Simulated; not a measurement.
## Run report: C2H6ClNSi, molecular dynamics (part 1 of 2)

- system: C2H6ClNSi, SMILES CC(Cl)=N[SiH3]
- method: RKS revPBE-d3bjatm/def2-SVP

The geometry comes from this level: PBE0-D4/def2-TZVP. Figures and captions count atoms from 1; the log counts them from 0 in places.

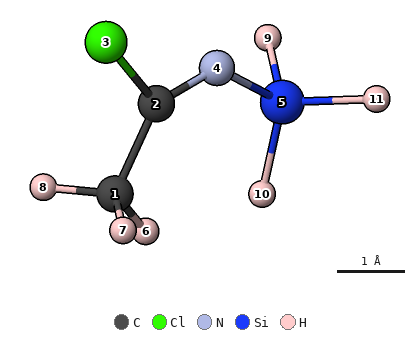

*The structure as given in the input (ball-and-stick view, seen at a tilt; atoms are numbered from 1 in the order of the input).*

## Input file
```yaml
crystal:
  periodic: [false, false, false]
  atoms:
    - {symbol: C, position_ang: [-0.681753, -1.065864, 0.962156]}
    - {symbol: C, position_ang: [0.616659, -0.845028, 0.260426]}
    - {symbol: Cl, position_ang: [1.748139, -2.178441, 0.598314]}
    - {symbol: N, position_ang: [0.990177, 0.075937, -0.475836]}
    - {symbol: Si, position_ang: [0.242668, 1.521223, -1.051971]}
    - {symbol: H, position_ang: [-1.372133, -0.247635, 0.758240]}
    - {symbol: H, position_ang: [-1.120944, -2.010177, 0.634448]}
    - {symbol: H, position_ang: [-0.510747, -1.146268, 2.037382]}
    - {symbol: H, position_ang: [1.082567, 2.659701, -0.609795]}
    - {symbol: H, position_ang: [-1.151031, 1.731967, -0.560409]}
    - {symbol: H, position_ang: [0.221798, 1.447785, -2.532353]}
basis:
  gaussian: {orbitals: def2-SVP}
hamiltonian: {xc: {name: revPBE}, dispersion: d3bjatm}
md: {timestep: 0.5 fs, n_steps: 50, ensemble: nve, temperature: 300, initial_velocities: maxwell_boltzmann, seed: 1}
```

Run on 4 threads of Arm Neoverse V2, 23 GiB of memory available, shared host.

Command:
```bash
dft run in.yaml --threads 4 --pin off --events-out ev --progress --plain --max-ram 10444MiB
```

## Output
```
Functional definition: revPBE
  name "revPBE"
  cite "Zhang & Yang, Phys. Rev. Lett. 80, 890 (1998) doi:10.1103/PhysRevLett.80.890"
  cite "Perdew, Burke & Ernzerhof, Phys. Rev. Lett. 77, 3865 (1996) doi:10.1103/PhysRevLett.77.3865"
  parameter kappa = 1.245
  parameter beta = 0.06672455060314922
  exchange = pbe_x(kappa = kappa, mu = beta*pi^2/3)
  correlation = pbe_c(beta = beta)
1227 factors; their error is unknown
mean field evaluation 1: about -24037.6317 eV, gradient 6.7e1 eV
mean field evaluation 2: about -24000.1574 eV, gradient 1.3e2 eV
mean field evaluation 4: about -24047.5810 eV, gradient 1.4e1 eV
mean field evaluation 8: about -24048.0326 eV, gradient 2.7e-1 eV
mean field evaluation 16: about -24047.9545 eV, gradient 6.1e-5 eV
mean field -24047.95451794 eV, -883.7460282453 hartree, gradient 6.1e-5 eV, S^2 0.000000; 0 other end points of the search recorded, 0 dependent functions left out
the calculation of the forces begins
reference -24047.95456365 eV, -883.7460299252 hartree; 28, 28 occupied and 80, 80 virtual orbitals, 1227 factors
md step     0: t =     0.00 fs  T =   300.0 K  F+E_penalty+E_count = -24048.61478375 eV  E_kin = 0.349002 eV  conserved = -24048.26578175 eV  (27 SCF iters)
these checks for a lower state are left out or cut short: starts, cluster_reference, orbital_swaps, neighbouring_geometries, increment
1227 factors; their error is unknown
mean field -24047.95440325 eV, -883.7460240306 hartree, gradient 2.3e-5 eV, S^2 0.000000; 0 other end points of the search recorded, 0 dependent functions left out
the calculation of the forces begins
reference -24047.95444897 eV, -883.7460257106 hartree; 28, 28 occupied and 80, 80 virtual orbitals, 1227 factors
md step     1: t =     0.50 fs  T =   299.9 K  F+E_penalty+E_count = -24048.61470002 eV  E_kin = 0.348936 eV  conserved = -24048.26576399 eV  (32 SCF iters)
[... from here on the SCF iterations and repeated set-up lines of each step are left out, up to the last step ...]
md step     2: t =     1.00 fs  T =   291.9 K  F+E_penalty+E_count = -24048.60516298 eV  E_kin = 0.339583 eV  conserved = -24048.26557984 eV  (32 SCF iters)
md step     3: t =     1.50 fs  T =   278.1 K  F+E_penalty+E_count = -24048.58886640 eV  E_kin = 0.323535 eV  conserved = -24048.26533176 eV  (32 SCF iters)
md step     4: t =     2.00 fs  T =   261.7 K  F+E_penalty+E_count = -24048.56953770 eV  E_kin = 0.304408 eV  conserved = -24048.26513017 eV  (32 SCF iters)
md step     5: t =     2.50 fs  T =   245.2 K  F+E_penalty+E_count = -24048.55028098 eV  E_kin = 0.285249 eV  conserved = -24048.26503218 eV  (32 SCF iters)
md step     6: t =     3.00 fs  T =   230.1 K  F+E_penalty+E_count = -24048.53267873 eV  E_kin = 0.267653 eV  conserved = -24048.26502533 eV  (32 SCF iters)
md step     7: t =     3.50 fs  T =   216.5 K  F+E_penalty+E_count = -24048.51691032 eV  E_kin = 0.251851 eV  conserved = -24048.26505945 eV  (32 SCF iters)
md step     8: t =     4.00 fs  T =   204.0 K  F+E_penalty+E_count = -24048.50246516 eV  E_kin = 0.237376 eV  conserved = -24048.26508904 eV  (32 SCF iters)
md step     9: t =     4.50 fs  T =   192.3 K  F+E_penalty+E_count = -24048.48882751 eV  E_kin = 0.223730 eV  conserved = -24048.26509760 eV  (32 SCF iters)
md step    10: t =     5.00 fs  T =   181.1 K  F+E_penalty+E_count = -24048.47577428 eV  E_kin = 0.210684 eV  conserved = -24048.26509066 eV  (32 SCF iters)
md step    11: t =     5.50 fs  T =   170.4 K  F+E_penalty+E_count = -24048.46334306 eV  E_kin = 0.198265 eV  conserved = -24048.26507795 eV  (32 SCF iters)
md step    12: t =     6.00 fs  T =   160.5 K  F+E_penalty+E_count = -24048.45172942 eV  E_kin = 0.186673 eV  conserved = -24048.26505672 eV  (32 SCF iters)
md step    13: t =     6.50 fs  T =   151.6 K  F+E_penalty+E_count = -24048.44133673 eV  E_kin = 0.176325 eV  conserved = -24048.26501177 eV  (32 SCF iters)
md step    14: t =     7.00 fs  T =   144.5 K  F+E_penalty+E_count = -24048.43298668 eV  E_kin = 0.168058 eV  conserved = -24048.26492907 eV  (32 SCF iters)
md step    15: t =     7.50 fs  T =   140.3 K  F+E_penalty+E_count = -24048.42808332 eV  E_kin = 0.163265 eV  conserved = -24048.26481798 eV  (32 SCF iters)
md step    16: t =     8.00 fs  T =   140.7 K  F+E_penalty+E_count = -24048.42841984 eV  E_kin = 0.163696 eV  conserved = -24048.26472375 eV  (32 SCF iters)
md step    17: t =     8.50 fs  T =   146.8 K  F+E_penalty+E_count = -24048.43545983 eV  E_kin = 0.170744 eV  conserved = -24048.26471553 eV  (29 SCF iters)
md step    18: t =     9.00 fs  T =   158.6 K  F+E_penalty+E_count = -24048.44929880 eV  E_kin = 0.184453 eV  conserved = -24048.26484594 eV  (32 SCF iters)
md step    19: t =     9.50 fs  T =   174.3 K  F+E_penalty+E_count = -24048.46791058 eV  E_kin = 0.202805 eV  conserved = -24048.26510524 eV  (32 SCF iters)
md step    20: t =    10.00 fs  T =   190.8 K  F+E_penalty+E_count = -24048.48733836 eV  E_kin = 0.221932 eV  conserved = -24048.26540641 eV  (32 SCF iters)
md step    21: t =    10.50 fs  T =   204.1 K  F+E_penalty+E_count = -24048.50302051 eV  E_kin = 0.237397 eV  conserved = -24048.26562353 eV  (32 SCF iters)
md step    22: t =    11.00 fs  T =   211.5 K  F+E_penalty+E_count = -24048.51168316 eV  E_kin = 0.246021 eV  conserved = -24048.26566197 eV  (32 SCF iters)
md step    23: t =    11.50 fs  T =   212.5 K  F+E_penalty+E_count = -24048.51275011 eV  E_kin = 0.247234 eV  conserved = -24048.26551601 eV  (32 SCF iters)
md step    24: t =    12.00 fs  T =   209.0 K  F+E_penalty+E_count = -24048.50840813 eV  E_kin = 0.243131 eV  conserved = -24048.26527744 eV  (32 SCF iters)
md step    25: t =    12.50 fs  T =   203.9 K  F+E_penalty+E_count = -24048.50225193 eV  E_kin = 0.237178 eV  conserved = -24048.26507435 eV  (32 SCF iters)
md step    26: t =    13.00 fs  T =   199.8 K  F+E_penalty+E_count = -24048.49737350 eV  E_kin = 0.232382 eV  conserved = -24048.26499126 eV  (32 SCF iters)
md step    27: t =    13.50 fs  T =   197.8 K  F+E_penalty+E_count = -24048.49507796 eV  E_kin = 0.230051 eV  conserved = -24048.26502676 eV  (32 SCF iters)
md step    28: t =    14.00 fs  T =   197.5 K  F+E_penalty+E_count = -24048.49486346 eV  E_kin = 0.229748 eV  conserved = -24048.26511523 eV  (33 SCF iters)
md step    29: t =    14.50 fs  T =   197.9 K  F+E_penalty+E_count = -24048.49535577 eV  E_kin = 0.230169 eV  conserved = -24048.26518715 eV  (33 SCF iters)
md step    30: t =    15.00 fs  T =   197.8 K  F+E_penalty+E_count = -24048.49534936 eV  E_kin = 0.230138 eV  conserved = -24048.26521164 eV  (33 SCF iters)
md step    31: t =    15.50 fs  T =   197.0 K  F+E_penalty+E_count = -24048.49431886 eV  E_kin = 0.229121 eV  conserved = -24048.26519790 eV  (33 SCF iters)
md step    32: t =    16.00 fs  T =   195.3 K  F+E_penalty+E_count = -24048.49233271 eV  E_kin = 0.227160 eV  conserved = -24048.26517282 eV  (33 SCF iters)
md step    33: t =    16.50 fs  T =   193.0 K  F+E_penalty+E_count = -24048.48968999 eV  E_kin = 0.224534 eV  conserved = -24048.26515551 eV  (33 SCF iters)
md step    34: t =    17.00 fs  T =   190.4 K  F+E_penalty+E_count = -24048.48665304 eV  E_kin = 0.221509 eV  conserved = -24048.26514418 eV  (33 SCF iters)
md step    35: t =    17.50 fs  T =   187.7 K  F+E_penalty+E_count = -24048.48346656 eV  E_kin = 0.218346 eV  conserved = -24048.26512069 eV  (31 SCF iters)
md step    36: t =    18.00 fs  T =   185.3 K  F+E_penalty+E_count = -24048.48060679 eV  E_kin = 0.215540 eV  conserved = -24048.26506652 eV  (33 SCF iters)
md step    37: t =    18.50 fs  T =   184.0 K  F+E_penalty+E_count = -24048.47902367 eV  E_kin = 0.214039 eV  conserved = -24048.26498485 eV  (33 SCF iters)
md step    38: t =    19.00 fs  T =   185.0 K  F+E_penalty+E_count = -24048.48006916 eV  E_kin = 0.215163 eV  conserved = -24048.26490659 eV  (33 SCF iters)
md step    39: t =    19.50 fs  T =   189.2 K  F+E_penalty+E_count = -24048.48497067 eV  E_kin = 0.220081 eV  conserved = -24048.26489010 eV  (33 SCF iters)
md step    40: t =    20.00 fs  T =   196.8 K  F+E_penalty+E_count = -24048.49397666 eV  E_kin = 0.228995 eV  conserved = -24048.26498166 eV  (33 SCF iters)
md step    41: t =    20.50 fs  T =   206.8 K  F+E_penalty+E_count = -24048.50570108 eV  E_kin = 0.240525 eV  conserved = -24048.26517622 eV  (32 SCF iters)
md step    42: t =    21.00 fs  T =   216.5 K  F+E_penalty+E_count = -24048.51724561 eV  E_kin = 0.251845 eV  conserved = -24048.26540078 eV  (33 SCF iters)
md step    43: t =    21.50 fs  T =   223.3 K  F+E_penalty+E_count = -24048.52531701 eV  E_kin = 0.259773 eV  conserved = -24048.26554434 eV  (33 SCF iters)
md step    44: t =    22.00 fs  T =   225.5 K  F+E_penalty+E_count = -24048.52787398 eV  E_kin = 0.262349 eV  conserved = -24048.26552481 eV  (33 SCF iters)
md step    45: t =    22.50 fs  T =   223.5 K  F+E_penalty+E_count = -24048.52531180 eV  E_kin = 0.259961 eV  conserved = -24048.26535062 eV  (33 SCF iters)
md step    46: t =    23.00 fs  T =   219.3 K  F+E_penalty+E_count = -24048.52029618 eV  E_kin = 0.255168 eV  conserved = -24048.26512781 eV  (33 SCF iters)
md step    47: t =    23.50 fs  T =   215.9 K  F+E_penalty+E_count = -24048.51617796 eV  E_kin = 0.251185 eV  conserved = -24048.26499275 eV  (33 SCF iters)
md step    48: t =    24.00 fs  T =   214.9 K  F+E_penalty+E_count = -24048.51496950 eV  E_kin = 0.249950 eV  conserved = -24048.26501930 eV  (33 SCF iters)
md step    49: t =    24.50 fs  T =   215.8 K  F+E_penalty+E_count = -24048.51624109 eV  E_kin = 0.251067 eV  conserved = -24048.26517379 eV  (33 SCF iters)
these checks for a lower state are left out or cut short: starts, cluster_reference, orbital_swaps, neighbouring_geometries, increment
1227 factors; their error is unknown
mean field -24047.87183038 eV, -883.7429895334 hartree, gradient 9.0e-6 eV, S^2 0.000000; 0 other end points of the search recorded, 0 dependent functions left out
the calculation of the forces begins
reference -24047.87187571 eV, -883.7429911994 hartree; 28, 28 occupied and 80, 80 virtual orbitals, 1227 factors
1227 factors; their error is unknown
mean field evaluation 416: about -24047.8510 eV, gradient 6.0e0 eV
mean field -24047.87183038 eV, -883.7429895334 hartree, gradient 1.5e-5 eV, S^2 0.000000; 1 other end points of the search recorded, 0 dependent functions left out
the calculation of the forces begins
reference -24047.87187571 eV, -883.7429911994 hartree; 28, 28 occupied and 80, 80 virtual orbitals, 1227 factors
md step    50: t =    25.00 fs  T =   216.8 K  F+E_penalty+E_count = -24048.51759345 eV  E_kin = 0.252240 eV  conserved = -24048.26535299 eV  (29 SCF iters)
```

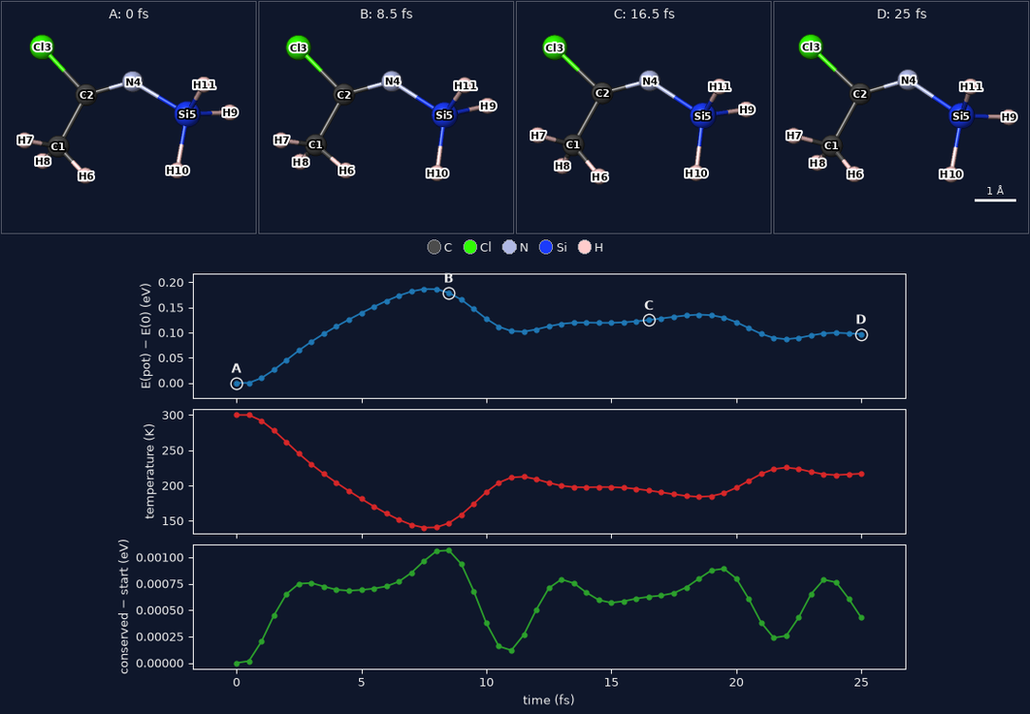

*Frames of the molecular dynamics (ball-and-stick, seen at a tilt) above the curves, on which the letters mark them.*

The trajectory kept here has 51 frames over 25 fs. The temperature starts at 300 K, ranges from 140 to 300 K and averages 203 K over the second half. The potential energy ends 0.097 eV above its first value. The conserved quantity stays within 0.0011 eV. After an unweighted best fit of the last frame on the first, the root-mean-square displacement is 0.13 Å.

```
Total energy: -24048.51763878 eV, -883.7667225545 hartree
Atom 0 at    -0.674204    -1.053482     0.934983 Å, force     1.080274    -1.529983     1.207914 eV/Å
Atom 1 at     0.681225    -0.807052     0.286858 Å, force    -0.416638     0.513798    -0.641899 eV/Å
Atom 2 at     1.736692    -2.261900     0.616943 Å, force     0.151777     0.407203    -0.056785 eV/Å
Atom 3 at     1.097939     0.148571    -0.439958 Å, force    -0.613210    -0.157068     0.313953 eV/Å
Atom 4 at     0.183314     1.570612    -1.089288 Å, force     0.179431    -0.418586     0.599247 eV/Å
Atom 5 at    -1.459266    -0.372853     0.635384 Å, force    -0.427895     0.699818    -0.141361 eV/Å
Atom 6 at    -0.973169    -2.112983     0.700338 Å, force     0.017942     0.540072     0.012363 eV/Å
Atom 7 at    -0.509996    -1.074844     2.070571 Å, force    -0.326015     0.248567    -1.024235 eV/Å
Atom 8 at     0.929340     2.832715    -0.720601 Å, force     0.114819    -0.237888    -0.250041 eV/Å
Atom 9 at    -1.205004     1.804087    -0.492386 Å, force     0.178944    -0.239403    -0.165344 eV/Å
Atom 10 at     0.067166     1.308976    -2.570952 Å, force     0.060572     0.173470     0.146189 eV/Å
Dipole moment:    -0.483885     0.132417     0.091189 e Å
```

## Trajectory as extended XYZ (Å, eV, eV/Å), 19 of the 51 frames kept, from step=0 to step=50
```
11
Properties=species:S:1:pos:R:3:forces:R:3 step=0 time_fs=0.0 energy=-24048.61478 temperature=300.0
C    -0.6818   -1.0659    0.9622    0.0035   0.0453  -0.0297
C     0.6167   -0.8450    0.2604   -0.2868  -0.8088   0.6296
Cl    1.7481   -2.1784    0.5983    0.4327  -0.5602   0.1601
N     0.9902    0.0759   -0.4758    0.7034   0.7422  -0.7694
Si    0.2427    1.5212   -1.0520   -0.1340   0.3447  -0.1540
H    -1.3721   -0.2476    0.7582   -0.3860   0.3942  -0.0752
H    -1.1209   -2.0102    0.6344   -0.2415  -0.4833  -0.1436
H    -0.5107   -1.1463    2.0374    0.0621  -0.0538   0.5536
H     1.0826    2.6597   -0.6098    0.1888   0.2901   0.0834
H    -1.1510    1.7320   -0.5604   -0.3347   0.0767   0.1005
H     0.2218    1.4478   -2.5324   -0.0076   0.0129  -0.3555
11
Properties=species:S:1:pos:R:3:forces:R:3 step=3 time_fs=1.5 energy=-24048.58887 temperature=278.1
C    -0.6723   -1.0650    0.9574    0.1610  -1.1605   0.9345
C     0.6221   -0.8408    0.2648   -0.0500  -0.8882   0.4499
Cl    1.7441   -2.1816    0.5991    0.5150  -0.5252   0.1371
N     0.9957    0.0839   -0.4726    0.5836   0.4919  -0.6290
Si    0.2367    1.5203   -1.0525    0.0067   0.6094  -0.2834
H    -1.3348   -0.2641    0.7051   -0.9647   0.9608   0.0102
H    -1.1323   -2.0288    0.6447    0.1287   0.0868  -0.0503
H    -0.5066   -1.1654    2.0677   -0.1513   0.2311  -0.5435
H     1.1200    2.6483   -0.6271   -0.0214   0.1761   0.0647
H    -1.1667    1.7430   -0.5701   -0.1796   0.0605   0.0893
H     0.2228    1.4674   -2.5438   -0.0282  -0.0426  -0.1795
```

Timing: the run behind this (11 atoms in its input) needed 53 s of wall time on 4 threads of Arm Neoverse V2. The machine was shared, and the program was a development build.
